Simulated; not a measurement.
# Preparing Cs2S (Pnma) as a host crystal

Aim: the runs on the perfect crystal Cs2S (Pnma) that a defect calculation needs first.

Calculated with an electronic-structure code; plane-wave PAW DFT, LDA; relaxation of the host's cell and atoms, in the first sound run; inputs show where later runs differ.

### 1. The structure

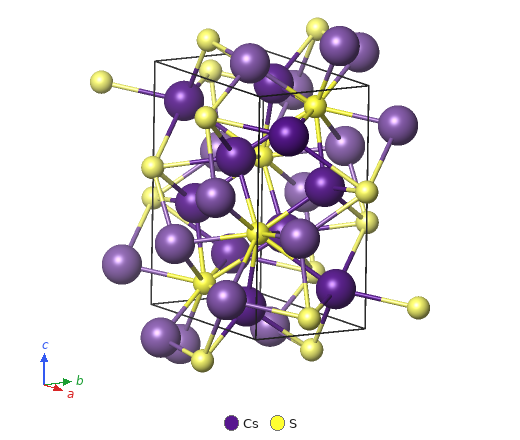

The cell as given, slightly off an axis (caesium purple, sulfur yellow). Some periodic images of atoms are drawn too.

### 2. Host cell relaxation

Cell and atoms are relaxed together, until forces and stress fall under their thresholds.

cell/input.yaml

```yaml
crystal:
  lattice:
    - [8.6788909, 0.0, 0.0]
    - [0.0, 5.3896224, 0.0]
    - [0.0, 0.0, 10.505261]
  atoms:
    - { symbol: Cs, position: [0.47579376, 0.75, 0.32887612] }
    - { symbol: Cs, position: [0.52420624, 0.25, 0.67112388] }
    - { symbol: Cs, position: [0.97579376, 0.75, 0.17112388] }
    - { symbol: Cs, position: [0.02420624, 0.25, 0.82887612] }
    - { symbol: Cs, position: [0.35515434, 0.75, 0.92590942] }
    - { symbol: Cs, position: [0.64484566, 0.25, 0.07409058] }
    - { symbol: Cs, position: [0.85515434, 0.75, 0.57409058] }
    - { symbol: Cs, position: [0.14484566, 0.25, 0.42590942] }
    - { symbol: S, position: [0.25470159, 0.75, 0.61089072] }
    - { symbol: S, position: [0.74529841, 0.25, 0.38910928] }
    - { symbol: S, position: [0.75470159, 0.75, 0.88910928] }
    - { symbol: S, position: [0.24529841, 0.25, 0.11089072] }
basis:
  ecutwfc: 420
  xc_grid: 2
hamiltonian:
  xc: lda
kpoints:
  mp_grid: { grid: [4, 5, 3] }
scf:
  occupations: { method: fixed }
  max_iter: 100
relax:
  f_tol: 0.005
  max_steps: 60
  cell: {}
output:
  forces: true
  stress: true
checkpoint:
  write: "../cell.run"
  compress: false
  write_wavefunctions: false
  write_every: 100000
```

Launch:

```
dft run input.yaml --threads 4 --pin off --max-ram 7536MiB --backend cpu --events-out ev --progress --plain --runs-dir out
```

Numbers of over 12 decimals in the logs are rounded to 6 here.

The log of the run:

```text
[... repeated set-up lines and file paths are left out, and long positions are rounded to six places ...]
Engine: dft, x86_64-unknown-linux-gnu
Pseudopotentials: kind: paw
Pseudopotential: Cs, paw, valence charge 9, recommended cutoff 420 eV (normal), Cs.paw
Pseudopotential: S, paw, valence charge 6, recommended cutoff 420 eV (normal), S.paw
Functional definition: SPW92
  exchange = slater_x
  correlation = pw_c
Crystal: 12 atoms, lattice volume = 491.394 Å³
Basis set: ecut = 420 eV, 9569 PW (Γ), exchange–correlation on 120×80×144 points (8 copies of the dense FFT grid, shifted against one another)
Bands: 60, of which v1, the nominal top of the filled ones, is band 48 counted from 1 (47 counted from 0)
Symmetry: 8 space group operations
Space group: Pnma (ITA 62), of the structure as read, at distance tolerance 7.9e-5 Å
k-points: 18 of 60
Non-local potential: Cs, projectors of the file, l = 0: 3, l = 1: 2, l = 2: 2, l = 3: 2
Non-local potential: S, projectors of the file, l = 0: 2, l = 1: 2, l = 2: 2
PAW form: soft (Blöchl's): semilocal exchange-correlation on the pseudo side does not see the compensation charge
PAW frozen core: Cs, regenerated for the run's functional, and the local potential with it (the file was generated under x = pbe(κ = 0.804, μ = 0.219515), c = pbe(β = 0.066725))
PAW frozen core: S, regenerated for the run's functional, and the local potential with it (the file was generated under x = pbe(κ = 0.804, μ = 0.219515), c = pbe(β = 0.066725))
PAW one-centre angular grid: Cs, 194 points (default); XC on 64 Gauss nodes
PAW one-centre angular grid: S, 110 points (default); XC on 64 Gauss nodes
Initial density: superposition of atomic densities (neutral atoms: chi_scale 0, normalization atom), corrected by the library's trained network
Initial wavefunctions: pseudopotential atomic-orbital guess
Functional: x = slater, c = lda
SCF iter   1: F=—  HF=-47530.293330 eV  |F-HF|=—  |Δ(HF+E_count)|=         —  Δρ=4.73e-3  dr2=2.07e-1  ethr=1.77e-3  ⟨swp⟩=6.9  Hψ=4175  notcnv=0  defer=161
preconditioner: auto → Resta (q_TF=auto, 2.078 Å⁻¹)  ε∞=3.4  [insulator: Δε(μ)=1.740 eV  Ē_g=9.734 eV  n_scr=72 (ndim 8)  ℏωp=15.0 eV  f_vac=0.005  ε∞_Penn≈3.4]
SCF iter   2: F=—  HF=-47530.246359 eV  |F-HF|=—  |Δ(HF+E_count)|=   4.70e-2  Δρ=2.14e-3  dr2=1.77e-2  ethr=2.16e-4  ⟨swp⟩=2.3  Hψ=1568  notcnv=0  defer=178
SCF iter   3: F=—  HF=-47530.242627 eV  |F-HF|=—  |Δ(HF+E_count)|=   3.73e-3  Δρ=8.48e-4  dr2=4.13e-3  ethr=1.84e-5  ⟨swp⟩=2.7  Hψ=1501  notcnv=0  defer=126
automatic band count: iteration 3 solves 57 bands in place of 60: the levels show a gap, and the empty bands left out lie too high to hold charge; the band table lists the bands solved (type scf.n_extra_bands for more)
SCF iter   4: F=—  HF=-47530.241914 eV  |F-HF|=—  |Δ(HF+E_count)|=   7.13e-4  Δρ=1.08e-4  dr2=7.87e-5  ethr=4.30e-6  ⟨swp⟩=2.1  Hψ=1472  notcnv=0  defer=126
SCF iter   5: F=—  HF=-47530.241923 eV  |F-HF|=—  |Δ(HF+E_count)|=   9.02e-6  Δρ=2.63e-5  dr2=4.12e-6  ethr=8.20e-8  ⟨swp⟩=2.6  Hψ=1868  notcnv=0  defer=117
SCF iter   6: F=-47530.241926 eV  HF=-47530.241926 eV  |F-HF|=3.71e-8  |Δ(HF+E_count)|=   2.86e-6  Δρ=3.66e-6  dr2=9.02e-8  ethr=1.04e-10  ⟨swp⟩=3.3  Hψ=4651  notcnv=0
SCF 1 converged in 6 iterations: F = -47530.241926 eV  dr2 = 9.02e-8
  greatest PAW one-centre occupation: 0.929 electrons in one spin orbital (limit 2), on the Cs atom at site 7 (counted from 0), in its partial waves of l = 0
relax step   1: F+E_penalty+E_count = -47530.24192554 eV  Δ(F+E_penalty+E_count) = +0.000e0 eV  max|allowed force component| = 7.730e-2 eV/Å  Δτ_max = 0.0000 Å  P = -1.968 GPa  Ω = 491.394 Å³  (6 SCF iters, dr2 threshold 1.00e-7 eV, accepted)
[... the SCF cycles and remarks between the steps are left out from here to the last step ...]
relax step   2: F+E_penalty+E_count = -47530.53408868 eV  Δ(F+E_penalty+E_count) = -2.922e-1 eV  max|allowed force component| = 2.590e-2 eV/Å  Δτ_max = 0.0255 Å  P = -1.049 GPa  Ω = 461.598 Å³  energy of the carried Pulay correction = +3.092e-4 eV  (5 SCF iters, dr2 threshold 1.20e-6 eV, accepted)
relax step   3: F+E_penalty+E_count = -47530.62629716 eV  Δ(F+E_penalty+E_count) = -9.221e-2 eV  max|allowed force component| = 3.690e-2 eV/Å  Δτ_max = 0.0434 Å  P = +0.315 GPa  Ω = 428.337 Å³  energy of the carried Pulay correction = +6.782e-4 eV  (5 SCF iters, dr2 threshold 1.20e-6 eV, accepted)
relax step   4: F+E_penalty+E_count = -47530.63663883 eV  Δ(F+E_penalty+E_count) = -1.034e-2 eV  max|allowed force component| = 1.666e-2 eV/Å  Δτ_max = 0.0195 Å  P = -0.023 GPa  Ω = 434.092 Å³  energy of the carried Pulay correction = +6.124e-4 eV  (5 SCF iters, dr2 threshold 4.54e-7 eV, accepted)
relax step   5: F+E_penalty+E_count = -47530.63875976 eV  Δ(F+E_penalty+E_count) = -2.121e-3 eV  max|allowed force component| = 8.630e-3 eV/Å  Δτ_max = 0.0302 Å  P = +0.004 GPa  Ω = 431.858 Å³  energy of the carried Pulay correction = +6.379e-4 eV  (6 SCF iters, dr2 threshold 1.73e-8 eV, accepted)
relax step   6: F+E_penalty+E_count = -47530.63910401 eV  Δ(F+E_penalty+E_count) = -3.442e-4 eV  max|allowed force component| = 2.511e-3 eV/Å  Δτ_max = 0.0114 Å  P = +0.003 GPa  Ω = 432.115 Å³  energy of the carried Pulay correction = +6.349e-4 eV  (6 SCF iters, dr2 threshold 4.65e-9 eV, accepted)
Basis set: ecut = 420 eV, 8471 PW (Γ), exchange–correlation on 120×72×144 points (8 copies of the dense FFT grid, shifted against one another)
Initial wavefunctions: pseudopotential atomic-orbital guess (no wavefunctions were taken with the density)
iter 1 solved again at ethr=2.08e-7 eV; its pass at ethr=3.10e-3 eV (dr2=1.99e-4 eV) is discarded
SCF iter   1: F=—  HF=-47530.638336 eV  |F-HF|=—  |Δ(HF+E_count)|=         —  Δρ=3.64e-5  dr2=5.69e-7  ethr=2.08e-7  ⟨swp⟩=4.7  Hψ=7159  notcnv=0  defer=180
SCF iter   2: F=—  HF=-47530.638399 eV  |F-HF|=—  |Δ(HF+E_count)|=   6.31e-5  Δρ=1.89e-5  dr2=1.55e-7  ethr=5.93e-10  ⟨swp⟩=2.2  Hψ=1840  notcnv=0  defer=179
SCF iter   3: F=—  HF=-47530.638399 eV  |F-HF|=—  |Δ(HF+E_count)|=   2.75e-7  Δρ=5.07e-7  dr2=9.92e-10  ethr=1.61e-10  ⟨swp⟩=1.0  Hψ=983  notcnv=0  defer=179
SCF iter   4: F=-47530.638399 eV  HF=-47530.638399 eV  |F-HF|=3.64e-11  |Δ(HF+E_count)|=  2.47e-10  Δρ=1.85e-7  dr2=8.46e-11  ethr=1.00e-12  ⟨swp⟩=6.1  Hψ=4471  notcnv=0
SCF 7 converged in 4 iterations: F = -47530.638399 eV  dr2 = 8.46e-11
relax step   7: F+E_penalty+E_count = -47530.63839927 eV  Δ(F+E_penalty+E_count) = +7.047e-4 eV  max|allowed force component| = 2.507e-3 eV/Å  Δτ_max = 0.0000 Å  P = +0.005 GPa  Ω = 432.115 Å³  stress off target by 1.37e-2 GPa  SCF on the basis re-selected at this cell (its energy is not comparable with the rows above)  (4 SCF iters)
basis re-selected at this cell: Δ(F+E_penalty+E_count) = +7.047e-4 eV, ΔP = +0.001 GPa vs the last step (what re-selecting the basis moved, of the pressure what is left beyond the Pulay correction that the steps carried, after the strain that the cell walked [...]
SCF converged after 4 iterations
Free energy (F): -47530.638399 eV
Harris-Foulkes:  -47530.638399 eV  (|F-HF|=3.64e-11)
Internal energy: -47530.638399 eV  (E = F + TS)
E sigma→0 (E₀):  -47530.638399 eV
Fermi energy:    5.743066 eV
--- Per-component energies (eV) ---
  E_band       = -271.253577
  E_kinetic    = 1580.870602
  E_local      = -1995.112430  (includes V_loc(G=0)·N_el)
  E_nonlocal   = 378.766486
  E_hartree    = 674.613149
  E_xc         = -1777.851323
  E_vxc        = -1377.542478  (∫ρ·V_xc dr)
  E_paw        = -41498.618030  (= ΣΔE_a)
  E_vpaw       = -207.462383  (= ΣTr[D̂ρ^β])
  E_aug_tail   = -0.000004  (compensation charges beyond the density's cutoff)
  E_ewald      = -4896.084089
  E_core_change = 2.777240  (= ΣΔE_core)
  E_smearing   = -0.000000  (= −TS)
  E_closure    = 0.000000  (closes the sum)
  Σ components = -47530.638399   (vs F -47530.638399, Δ=0.00e0)
--- Forces (eV/Å), atoms counted from 1 ---
  atom   1  Cs     0.00090341     0.00000000     0.00181319
  atom   2  Cs    -0.00090341    -0.00000000    -0.00181319
  atom   3  Cs     0.00090341    -0.00000000    -0.00181319
  atom   4  Cs    -0.00090341     0.00000000     0.00181319
  atom   5  Cs     0.00139692     0.00000000     0.00130081
  atom   6  Cs    -0.00139692    -0.00000000    -0.00130081
  atom   7  Cs     0.00139692     0.00000000    -0.00130081
  atom   8  Cs    -0.00139692    -0.00000000     0.00130081
  atom   9  S      0.00250728    -0.00000000    -0.00066530
  atom  10  S     -0.00250728     0.00000000     0.00066530
  atom  11  S      0.00250728    -0.00000000     0.00066530
  atom  12  S     -0.00250728     0.00000000    -0.00066530
  max |Σ_I F_I| component: 1.79e-18 eV/Å
--- Stress (GPa, compression-positive) ---
       -0.002672       0.000000       0.000000
        0.000000       0.002689       0.000000
        0.000000       0.000000       0.013668
  P = ⅓ Tr σ = 0.0046 GPa (0.046 kbar)
--- Relaxed structure (6 steps of the walk, 6 accepted, 1 SCFs on fresh bases) ---
  F+E_penalty+E_count = -47530.63839927 eV   max|allowed force component| = 2.507e-3 eV/Å   (the final SCF, on the basis selected at the relaxed cell)
  cell:  # Å, volume = 432.1149 Å³
    - [8.242821, 0, 0]
    - [0, 5.186289, 0]
    - [0, 0, 10.108033]
  atoms:
    - { symbol: Cs, position: [0.470548, 0.750000, 0.324825] }
    - { symbol: Cs, position: [0.529452, 0.250000, 0.675175] }
    - { symbol: Cs, position: [0.970548, 0.750000, 0.175175] }
    - { symbol: Cs, position: [0.029452, 0.250000, 0.824825] }
    - { symbol: Cs, position: [0.353615, 0.750000, 0.927679] }
    - { symbol: Cs, position: [0.646385, 0.250000, 0.072321] }
    - { symbol: Cs, position: [0.853615, 0.750000, 0.572321] }
    - { symbol: Cs, position: [0.146385, 0.250000, 0.427679] }
    - { symbol: S, position: [0.257889, 0.750000, 0.612392] }
    - { symbol: S, position: [0.742111, 0.250000, 0.387608] }
    - { symbol: S, position: [0.757889, 0.750000, 0.887608] }
    - { symbol: S, position: [0.242111, 0.250000, 0.112392] }
```

It took 33 s on 4 threads of Intel Xeon Platinum 8488C (Sapphire Rapids), shared host; peak memory 1.3 GiB; 2.1 min of CPU time.

Step by step:

```
step  energy less that of the first step (eV)  largest force component (eV/Å)  pressure (GPa)  volume (Å³)
   1                                   0.0000                          0.0773           -1.97       491.39
   2                                  -0.2922                          0.0259           -1.05       461.60
   3                                  -0.3844                          0.0369            0.32       428.34
   4                                  -0.3947                          0.0167           -0.02       434.09
   5                                  -0.3968                          0.0086            0.00       431.86
   6                                  -0.3972                          0.0025            0.00       432.11
  7*                                  -0.3965                          0.0025            0.00       432.11
```

Relaxation steps marked * repeat the geometry before them on a plane-wave basis chosen anew for their cell, so energy and pressure can jump there.

Forces are held to the 8 operations that the run works with; a distortion that breaks them can't arise in this run.

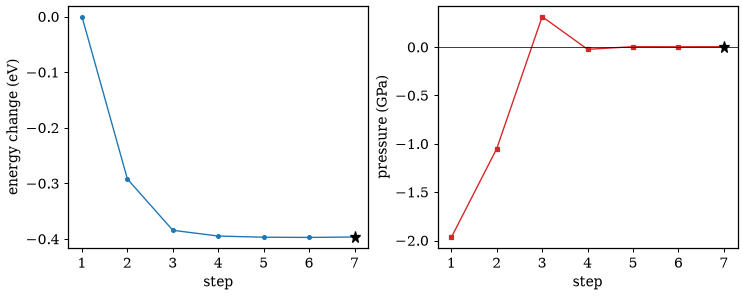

Energy and pressure along the relaxation. Stars mark steps on a basis chosen anew.

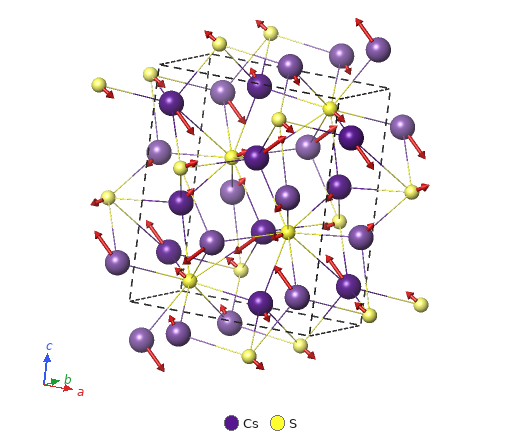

Displacements in the relaxation, exaggerated, measured against the changing cell; the longest in the cell stands for 0.06 Å. Some periodic images of atoms are drawn too.

```
conventional cell, symmetrised  before   after   change
                         a (Å)   8.679   8.243   -5.0 %
                         b (Å)   5.390   5.186   -3.8 %
                         c (Å)  10.505  10.108   -3.8 %
              volume (Å³/atom)   40.95   36.01  -12.1 %
```

The atoms that moved most (Å, as changes of fractional coordinates times the final cell):

```
atom      dx     dy      dz  length
 Cs1  -0.043  0.000  -0.041   0.060
 Cs2   0.043  0.000   0.041   0.060
 Cs3  -0.043  0.000   0.041   0.060
 Cs4   0.043  0.000  -0.041   0.060
 S11   0.026  0.000  -0.015   0.030
  S9   0.026  0.000   0.015   0.030
 S10  -0.026  0.000  -0.015   0.030
 S12  -0.026  0.000   0.015   0.030
```

Numbers from this step:

```
pressure : 0.004562 GPa
```

The relaxation ends with a largest force component of 0.0025 eV/Å and a pressure of 0.00 GPa.

(Part 1 of 3 ends here.)

[Logs are printed without paths, hosts, clocks, repeated set-up lines and the standing remarks that a program may print on its own settings, such as how far it seeks lower states.]

[Hosts, paths, dates, database ids (printed as entryN), source tags and the programs' standing remarks are cut or masked in the printed files.]

[Runs of the host that timed out are not shown.]

[For some hosts the program warned that the k-mesh of the response run may be too coarse for force constants and the static dielectric constant; such warnings are not always shown.]

[The program warned that the k-mesh of a response run behind this text may be too coarse: force constants, and the static dielectric constant and all else formed from them, are not shown converged.]
